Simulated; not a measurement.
# Neighbours in PdTe, shell by shell

PdTe, hexagonal, space group P6₃/mmc (No. 194), with a = 4.183 Å and c = 5.744 Å. The picture shows the structure after relaxing cell and atoms with r²SCAN.

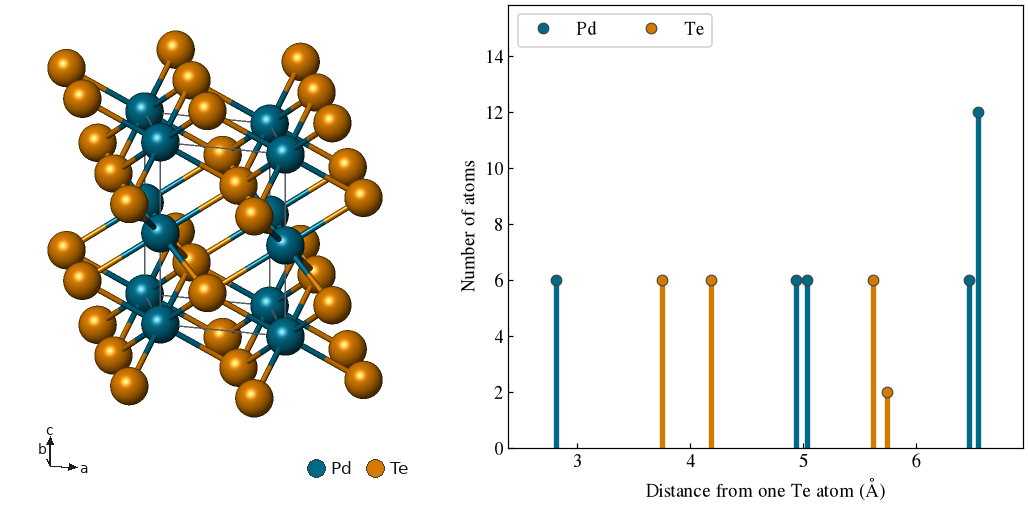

Counting outward from one Te, the atoms come in shells: 6 Pd at 2.81 Å, 6 Te at 3.75 Å, 6 Te at 4.18 Å and 6 Pd at 4.94 Å. These are the distances at which a pair distribution function of the crystal peaks. The nearest other Te atoms lie 3.75 Å away, 1.34 times as far as the first shell.

| distance (Å) | element | atoms |
| --- | --- | --- |
| 2.810 | Pd | 6 |
| 3.752 | Te | 6 |
| 4.183 | Te | 6 |
| 4.939 | Pd | 6 |
| 5.039 | Pd | 6 |
| 5.620 | Te | 6 |
| 5.744 | Te | 2 |
| 6.472 | Pd | 6 |
| 6.549 | Pd | 12 |

Run time: 2.7 min on 4 threads of Arm Neoverse V1, shared host (cell relaxation, r2SCAN, TePd, 4 atoms, k-mesh 15×15×10, cutoff 500 eV).
